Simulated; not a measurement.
# How the atoms of Mg₂Si vibrate

Mg₂Si in the cubic space group Fm3̄m. The arrows show how the atoms move in two of the vibrations at the zone centre; half a period later all arrows turn round. Modes computed with LDA by linear response (a plane-wave cutoff of 420 eV and 10 × 10 × 10 k-points), at the computed lattice constants.

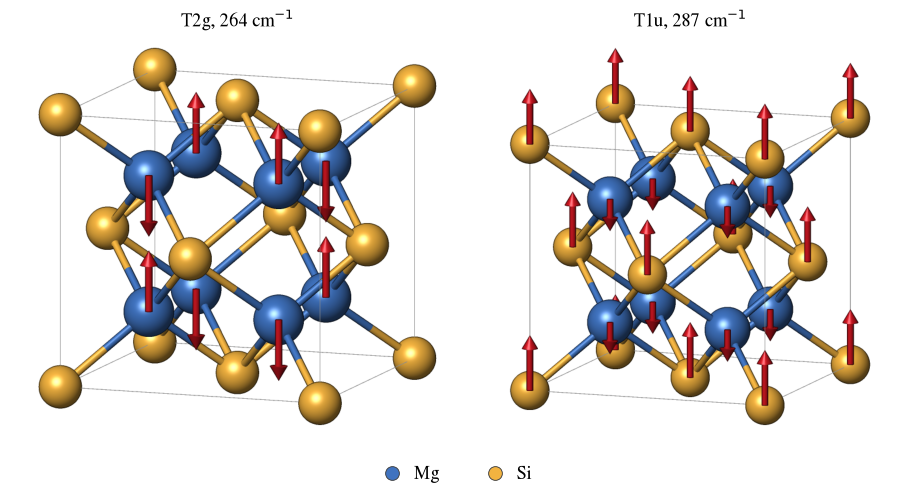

- The T2g mode at 264 cm⁻¹ is threefold, so the motion can also point elsewhere; in it only Mg atoms move.
- The T1u mode at 287 cm⁻¹ is threefold, so the motion can also point elsewhere; in it Si has 63 % of the kinetic energy.

Cost of the run (DFPT phonons, LDA, Mg2Si, 3 atoms, k-mesh 10×10×10, cutoff 420 eV): 5.9 s of wall time on 4 threads of Arm Neoverse V2, shared host.
